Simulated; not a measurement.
**Single-point calculation of Cu3Sn**

- system: Cu3Sn (8 atoms in the cell)
- method: DFT, PBE, plane waves, PAW, Ueff = 8 eV on Cu d, no spin polarisation

The structure derives from an entry of the Crystallography Open Database. Figures and captions count atoms from 1; the log counts them from 0 in places.

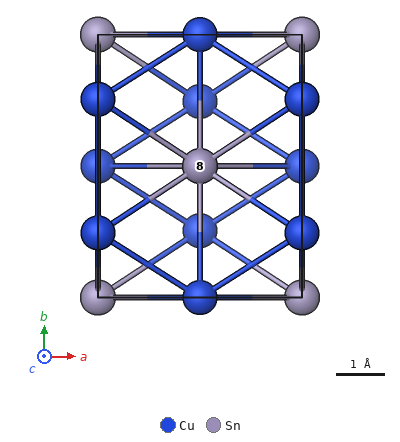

**Figure 1.** The structure as given in the input (ball-and-stick view of the cell of the calculation, set on other vectors, along the c axis; atoms are numbered from 1 in the order of the input). An atom can appear more than once, as a periodic image.

**Key numbers**

| quantity | value |
| --- | --- |
| outcome | converged |
| space group (tolerance 0.01 Å) | Pmmn (59) |
| electrons treated | 142 |
| free energy | −51797.7667 eV |
| Fermi energy | 15.615 eV |
| gap on the k-point mesh | none (metallic) |
| pressure | 1.05 GPa |
| largest force (length of the vector) | 0.086 eV/Å |
| hardware | 4 threads of AMD EPYC (Zen 3), 32 GiB of memory available, shared host |
| wall time | 22 s (CPU time 84 s) |
| peak memory | 1.3 GiB |

**Remarks**

Settings chosen away from the usual ones: hamiltonian.hubbard set to {"sites": [{"species": "Cu", "l": "d", "u_eff": 8.0}], "double_counting": "amf"}; basis.ecutwfc set to 300 eV (from 420). These settings are looser than, or depart from, a standard set-up, so the numbers are not reference values for this system. The program warns: the cutoff is below the recommended one; the k-point mesh lowers the symmetry that the run can use.

**The input**
```yaml
crystal:
  lattice:
    - [5.5439868349, 0.0, 0.0]
    - [0.0, 6.5269697188, 0.0]
    - [0.0, 2.8370295331, 3.2355013958]
  atoms:
    - { symbol: Cu, position: [0.0, 0.7070796168, 0.7929203832] }
    - { symbol: Cu, position: [0.5, 0.2929203832, 0.7070796168] }
    - { symbol: Cu, position: [0.7542359947, 0.8470548146, 0.1529451854] }
    - { symbol: Cu, position: [0.2457640053, 0.8470548146, 0.1529451854] }
    - { symbol: Cu, position: [0.2542359947, 0.1529451854, 0.3470548146] }
    - { symbol: Cu, position: [0.7457640053, 0.1529451854, 0.3470548146] }
    - { symbol: Sn, position: [0.0, 0.3471330883, 0.6528669117] }
    - { symbol: Sn, position: [0.5, 0.6528669117, 0.8471330883] }
basis:
  ecutwfc: "300 eV"
kpoints:
  mp_grid: { grid: [6, 6, 11] }
hamiltonian:
  xc: pbe
  hubbard: { sites: [{ species: Cu, l: d, u_eff: 8.0 }], double_counting: amf }
scf:
  occupations: { method: gaussian, width: 0.1 }
output:
  forces: true
  eigenvalues: true
  stress: true
```

Run as:
```bash
dft run input.yaml --threads 4 --pin off --max-ram 10240MiB --backend cpu --events-out ev --progress --plain --runs-dir out
```

**Log**
```
Warning: basis.ecutwfc = 300 eV is below the records' recommended 420 eV, and the density's cutoff is lower with it unless basis.ecutrho_ratio is high enough to keep the records' density cutoff: compare with a run at a higher cutoff
Warning: crystal.symmetry: narrowed to the stabiliser of the k-point mesh — unitary ops 8 → 4; excluded 4 operations that carry a point of the 6×6×11 mesh (shift [0, 0, 0]) off the mesh (the run samples exactly the mesh kpoints.mp_grid names, as under crystal.symmetry.detect: false, and its converged state has the mesh's symmetry, not the crystal's; ε∞, the Born charges and the force constants of a linear response (`dielectric:` by the response, `phonons.method: dfpt`) are averaged over those of the crystal's operations that the state keeps within a tolerance, where `mesh_tensors`, `unaveraged_element` or `gamma_mean_max_change_ev_ang2` stands beside them; a row that `dielectric.field_direction` solves alone is averaged likewise, with nothing beside; a Γ-centred mesh of equal divisions is mapped onto itself by every operation and keeps the whole group, as does a half-shifted one under kpoints.further_shifts: images)
Cu: projections on atomic orbitals take those of the free atom [Ne] 3s2 3p6 3d10 4s1, of charge +0.00 (hamiltonian.pseudopotentials.projection_atoms); the dataset's partial waves leave at most 2.0e-6 of an orbital's norm unspanned inside its sphere
Sn: projections on atomic orbitals take those of the free atom [Kr] 4d10 5s2 5p2, of charge +0.00 (hamiltonian.pseudopotentials.projection_atoms); the dataset's partial waves leave at most 5.0e-6 of an orbital's norm unspanned inside its sphere
Engine: dft, x86_64-unknown-linux-gnu
Pseudopotentials: kind: paw
Pseudopotential: Cu, paw, valence charge 19, recommended cutoff 420 eV (normal), Cu.paw
Pseudopotential: Sn, paw, valence charge 14, recommended cutoff 420 eV (normal), Sn.paw
Functional definition: PBE
  parameter kappa = 0.804
  parameter beta = 0.06672455060314922
  exchange = pbe_x(kappa = kappa, mu = beta*pi^2/3)
  correlation = pbe_c(beta = beta)
Crystal: 8 atoms, lattice volume = 117.078 Å³
Basis set: ecut = 300 eV, 1343 PW (Γ), exchange–correlation on 64×80×50 points (8 copies of the dense FFT grid, shifted against one another)
Bands: 86, of which v1, the nominal top of the filled ones, is band 71 counted from 1 (70 counted from 0)
Symmetry: 4 space group operations
k-points: 136 of 396
Non-local potential: Cu, projectors of the file, l = 0: 3, l = 1: 2, l = 2: 3, l = 3: 1
Non-local potential: Sn, projectors of the file, l = 0: 2, l = 1: 2, l = 2: 2, l = 3: 2
PAW form: soft (Blöchl's): semilocal exchange-correlation on the pseudo side does not see the compensation charge
PAW one-centre angular grid: Cu, 590 points (default); XC on 64 Gauss nodes
PAW one-centre angular grid: Sn, 590 points (default); XC on 64 Gauss nodes
Initial density: superposition of atomic densities (chi_scale 0.1, normalization cell, long waves of neutral atoms under a Hubbard term (reshape's long-wave potential 0.00 eV rms, cloud 2.71 Å wide))
Initial wavefunctions: pseudopotential atomic-orbital guess
Functional: x = pbe(κ = 0.804, μ = 0.2195149727645171), c = pbe(β = 0.06672455060314922)
SCF iter   1: F=—  HF=-51803.341188 eV  |F-HF|=—  |Δ(HF+E_count)|=         —  Δρ=2.04e-1  dr2=3.23e1  ethr=3.10e-3  ⟨swp⟩=5.1  Hψ=38885  notcnv=0  defer=301
preconditioner: auto → Kerker (q_TF=auto, 2.817 Å⁻¹)  [metal: Δε(μ)=0.010 eV  Ē_g=12.088 eV  σ=0.100 eV  W_gap=0.06  n_scr=42 (ndim 8)  ℏωp=33.3 eV  f_vac=0.000  D(μ)=3.35/eV (n_scr^D=28)]
SCF iter   2: F=—  HF=-51800.825986 eV  |F-HF|=—  |Δ(HF+E_count)|=    2.52e0  Δρ=1.24e-1  dr2=7.88e0  ethr=3.10e-3  ⟨swp⟩=3.0  Hψ=28307  notcnv=0  defer=1076
SCF iter   3: F=—  HF=-51797.880959 eV  |F-HF|=—  |Δ(HF+E_count)|=    2.95e0  Δρ=2.11e-2  dr2=4.86e-1  ethr=3.10e-3  ⟨swp⟩=2.3  Hψ=22151  notcnv=0  defer=1102
SCF iter   4: F=—  HF=-51797.756890 eV  |F-HF|=—  |Δ(HF+E_count)|=   1.24e-1  Δρ=7.78e-3  dr2=5.08e-2  ethr=3.42e-4  ⟨swp⟩=2.6  Hψ=19523  notcnv=0  defer=1095
SCF iter   5: F=—  HF=-51797.772658 eV  |F-HF|=—  |Δ(HF+E_count)|=   1.58e-2  Δρ=6.54e-3  dr2=3.37e-2  ethr=3.57e-5  ⟨swp⟩=2.0  Hψ=15613  notcnv=0  defer=1095
SCF iter   6: F=—  HF=-51797.769153 eV  |F-HF|=—  |Δ(HF+E_count)|=   3.51e-3  Δρ=3.99e-3  dr2=1.27e-2  ethr=2.37e-5  ⟨swp⟩=2.0  Hψ=14555  notcnv=0  defer=1095
SCF iter   7: F=—  HF=-51797.766924 eV  |F-HF|=—  |Δ(HF+E_count)|=   2.23e-3  Δρ=1.02e-3  dr2=1.58e-3  ethr=8.97e-6  ⟨swp⟩=2.0  Hψ=14607  notcnv=0  defer=1095
SCF iter   8: F=—  HF=-51797.766695 eV  |F-HF|=—  |Δ(HF+E_count)|=   2.28e-4  Δρ=6.71e-4  dr2=3.06e-4  ethr=1.11e-6  ⟨swp⟩=2.0  Hψ=16015  notcnv=0  defer=1095
SCF iter   9: F=—  HF=-51797.766656 eV  |F-HF|=—  |Δ(HF+E_count)|=   3.98e-5  Δρ=1.77e-4  dr2=2.28e-5  ethr=2.16e-7  ⟨swp⟩=2.0  Hψ=14967  notcnv=0  defer=1095
SCF iter  10: F=—  HF=-51797.766652 eV  |F-HF|=—  |Δ(HF+E_count)|=   3.46e-6  Δρ=1.76e-5  dr2=3.69e-7  ethr=1.61e-8  ⟨swp⟩=2.0  Hψ=14641  notcnv=0  defer=1095
SCF iter  11: F=-51797.766652 eV  HF=-51797.766652 eV  |F-HF|=1.61e-8  |Δ(HF+E_count)|=   6.10e-8  Δρ=3.83e-6  dr2=2.04e-8  ethr=7.04e-11  ⟨swp⟩=9.5  Hψ=52352  notcnv=0
SCF 1 converged in 11 iterations: F = -51797.766652 eV  dr2 = 2.04e-8
  greatest PAW one-centre occupation: 1.000 electrons in one spin orbital (limit 2), on the Cu atom at site 5 (counted from 0), in its partial waves of l = 0
```

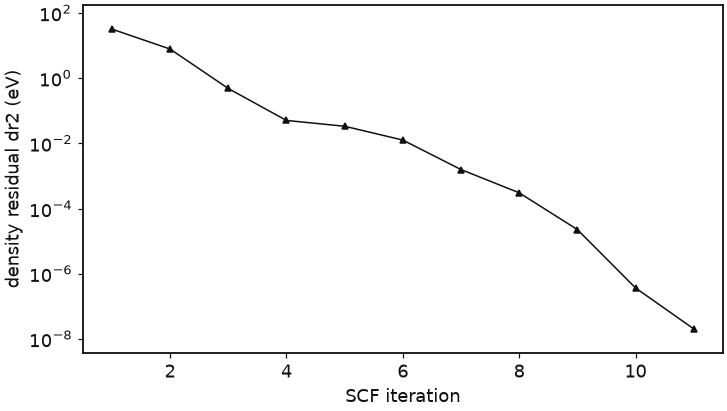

**Figure 2.** Convergence of the self-consistent field: density residual dr2 against the SCF iteration. The residual falls at every step.

```
SCF converged after 11 iterations
Free energy (F): -51797.766652 eV
Harris-Foulkes:  -51797.766652 eV  (|F-HF|=1.61e-8)
Internal energy: -51797.753267 eV  (E = F + TS)
E sigma→0 (E₀):  -51797.759960 eV
Entropy (-TS):   -0.013385 eV (-1.673 meV/atom)
Fermi energy:    15.614592 eV
--- Per-component energies (eV) ---
  E_band       = -2369.345849
  E_kinetic    = 2175.864821
  E_local      = -28141.694431  (includes V_loc(G=0)·N_el)
  E_nonlocal   = 2363.812234
  E_hartree    = 12850.754488
  E_xc         = -1297.629292
  E_vxc        = -879.786261  (∫ρ·V_xc dr)
  E_hubbard    = -0.007477  (on-site DFT+U / exact-exchange correction)
  E_vhub       = -0.014954  (the Hubbard potential's part of the band-sum identity)
  E_paw        = -18334.744181  (= ΣΔE_a)
  E_vpaw       = -3588.990969  (= ΣTr[D̂ρ^β])
  E_aug_tail   = -0.027623  (compensation charges beyond the density's cutoff)
  E_ewald      = -21414.081806
  E_smearing   = -0.013385  (= −TS)
  E_closure    = 0.000000  (closes the sum)
  Σ components = -51797.766652   (vs F -51797.766652, Δ=0.00e0)
DFT+U double counting: amf (around mean field; hamiltonian.hubbard.double_counting)
--- Forces (eV/Å), atoms counted from 1 ---
  atom   1  Cu     0.00000000    -0.06639040     0.05485969
  atom   2  Cu    -0.00000000     0.06639040    -0.05485969
  atom   3  Cu    -0.02889055    -0.03005639     0.02229770
  atom   4  Cu     0.02889055    -0.03005639     0.02229770
  atom   5  Cu    -0.02889055     0.03005639    -0.02229770
  atom   6  Cu     0.02889055     0.03005639    -0.02229770
  atom   7  Sn    -0.00000000    -0.02764815     0.02465726
  atom   8  Sn     0.00000000     0.02764815    -0.02465726
  max |Σ_I F_I| component: 1.04e-17 eV/Å
--- Stress (GPa, compression-positive) ---
       -0.055565      -0.000000       0.000000
       -0.000000       1.627747       0.316736
        0.000000       0.316736       1.573837
  P = ⅓ Tr σ = 1.0487 GPa (10.487 kbar)
--- Band table (eV; the first three rows and the last of 136) ---
  k-point 0: bands = ["-97.4048", "-97.4042", "-97.4000", "-97.3974", "-97.3834", "-97.3833", "-54.8050", "-54.7955", "-54.7883", "-54.7866", "-54.7849", "-54.7833", "-54.7817", "-54.7773", "-54.7742", "-54.7722", "-54.7573", "-54.7533", "-54.7516", "-54.7489", "-54.7300", "-54.7295", "-54.7145", "-54.7120", "-6.0016", "-5.9995", "-5.9892", "-5.9871", "-5.9801", "-5.9770", "-5.9741", "-5.9718", "-5.9680", "-5.9513", "4.4844", "7.8271", "9.6155", "10.5830", "10.9664", "11.2371", "11.3235", "11.3781", "11.3958", "11.3966", "11.6757", "11.8180", "11.8663", "11.8733", "11.9425", "12.2823", "12.3050", "12.3264", "12.3973", "12.4079", "12.5879", "12.7457", "12.8436", "12.8466", "12.8522", "12.9435", "13.0378", "13.0378", "13.0779", "13.1239", "13.1529", "13.2511", "13.4050", "13.6001", "13.8308", "14.2673", "16.3757", "17.0020", "17.3363", "17.8943", "18.5585", "18.8242", "19.6409", "20.1270", "20.2726", "20.6888", "20.7261", "22.5986", "22.6661", "24.1783", "25.1753", "25.4130"]
  k-point 1: bands = ["-97.4063", "-97.4053", "-97.4006", "-97.3997", "-97.3851", "-97.3843", "-54.8050", "-54.7999", "-54.7895", "-54.7872", "-54.7864", "-54.7839", "-54.7821", "-54.7787", "-54.7735", "-54.7729", "-54.7604", "-54.7535", "-54.7513", "-54.7492", "-54.7310", "-54.7302", "-54.7155", "-54.7133", "-6.0008", "-6.0001", "-5.9902", "-5.9876", "-5.9817", "-5.9764", "-5.9741", "-5.9719", "-5.9681", "-5.9522", "4.6003", "7.7903", "9.7205", "10.2965", "11.0497", "11.1288", "11.2240", "11.4118", "11.4655", "11.4950", "11.6377", "11.8128", "11.8365", "11.8711", "11.9914", "12.2325", "12.2402", "12.3125", "12.4164", "12.4353", "12.5607", "12.6660", "12.7288", "12.8374", "12.8549", "12.9239", "12.9993", "13.0752", "13.1111", "13.1357", "13.1651", "13.2698", "13.3629", "13.3806", "13.8473", "14.7523", "16.3366", "16.5441", "17.3670", "17.6151", "18.7488", "18.9042", "19.3089", "19.6943", "20.2539", "21.1236", "21.3515", "22.7532", "23.6174", "24.1651", "24.4157", "24.5532"]
  k-point 2: bands = ["-97.4073", "-97.4056", "-97.4016", "-97.4010", "-97.3859", "-97.3857", "-54.8038", "-54.8022", "-54.7925", "-54.7915", "-54.7837", "-54.7834", "-54.7816", "-54.7786", "-54.7737", "-54.7719", "-54.7638", "-54.7583", "-54.7491", "-54.7480", "-54.7320", "-54.7315", "-54.7168", "-54.7141", "-6.0035", "-5.9975", "-5.9924", "-5.9868", "-5.9851", "-5.9744", "-5.9727", "-5.9702", "-5.9670", "-5.9531", "4.9428", "7.6739", "9.8759", "10.0203", "10.7997", "10.9501", "11.3058", "11.4317", "11.4734", "11.5867", "11.6766", "11.6924", "11.8907", "11.8961", "12.0252", "12.0669", "12.1986", "12.2156", "12.4332", "12.4577", "12.4974", "12.7088", "12.7550", "12.8097", "12.8301", "12.9138", "12.9386", "13.0354", "13.1264", "13.1285", "13.1778", "13.2551", "13.2895", "13.3044", "13.8663", "15.3619", "15.7530", "15.9543", "16.4639", "17.7939", "18.2672", "18.7544", "19.9680", "20.6940", "20.8358", "21.1423", "21.2885", "22.7517", "23.7231", "23.7580", "24.9927", "25.4939"]
  k-point 135: bands = ["-97.4031", "-97.4031", "-97.4020", "-97.4020", "-97.3848", "-97.3848", "-54.8007", "-54.8007", "-54.7961", "-54.7961", "-54.7791", "-54.7791", "-54.7758", "-54.7758", "-54.7715", "-54.7715", "-54.7662", "-54.7662", "-54.7425", "-54.7425", "-54.7355", "-54.7355", "-54.7142", "-54.7142", "-5.9909", "-5.9909", "-5.9873", "-5.9873", "-5.9753", "-5.9753", "-5.9709", "-5.9709", "-5.9654", "-5.9654", "6.8627", "6.8627", "8.8096", "8.8096", "11.0979", "11.0979", "11.2827", "11.2827", "11.6318", "11.6318", "11.7698", "11.7698", "11.9056", "11.9056", "12.0293", "12.0293", "12.0715", "12.0715", "12.2749", "12.2749", "12.5437", "12.5437", "12.7666", "12.7666", "12.7971", "12.7971", "12.8783", "12.8783", "13.0178", "13.0178", "13.2648", "13.2648", "13.3397", "13.3397", "15.1383", "15.1383", "15.8348", "15.8348", "16.9825", "16.9825", "17.7403", "17.7403", "19.7192", "19.7192", "20.4354", "20.4354", "24.9303", "24.9303", "25.2094", "25.2094", "26.0716", "26.0716"]
Occupation matrices written to [file]
```
